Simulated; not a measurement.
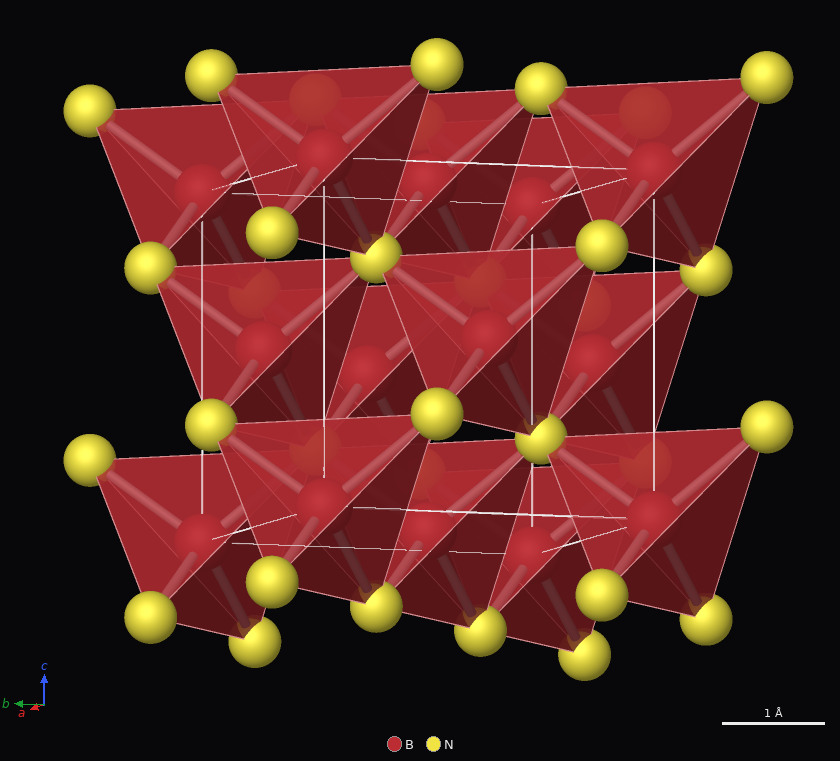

Crystal structure, polyhedral style, seen from a general direction. Atoms at the boundary of the conventional unit cell (the box) are drawn once for each face, edge or corner they touch. Some atoms of the next cells are drawn as well.

BN, space group F-43m (No. 216), a = 3.46 Å, b = 3.46 Å, c = 3.46 Å, α = 90.00°, β = 90.00°, γ = 90.00°.

Level of theory and settings: unnamed code, DFT LDA, scalar-relativistic, plane waves, PAW, 420 eV cutoff, k-points about 0.25 Å⁻¹ apart, no spin polarisation.

Is the electronic structure metallic or gapped?

An insulator at this level, with a gap of 4.51 eV on the k-mesh (the true edges may lie between mesh points, so the gap can be somewhat smaller).

The structure was taken from a structure listed in the Materials Project. It was relaxed with DFT LDA, scalar-relativistic, plane waves, PAW under a constraint or pressure on the cell, so some stress remains.

At this level of theory the cell isn't at rest (compressed, at 50 GPa), so its distances can differ from those at equilibrium, the more so the softer the solid.

Timing: a run of the LDA cell relaxation behind this (2 atoms in its input) took 13 s of wall time on one thread of Arm Neoverse N1, with a peak memory of 0.26 GiB. Launch command: `dft run input.yaml --threads 1 --pin off --max-ram 1228MiB --backend cpu --events-out ev --progress --plain --runs-dir out`. The host was shared, and the program was a development build.
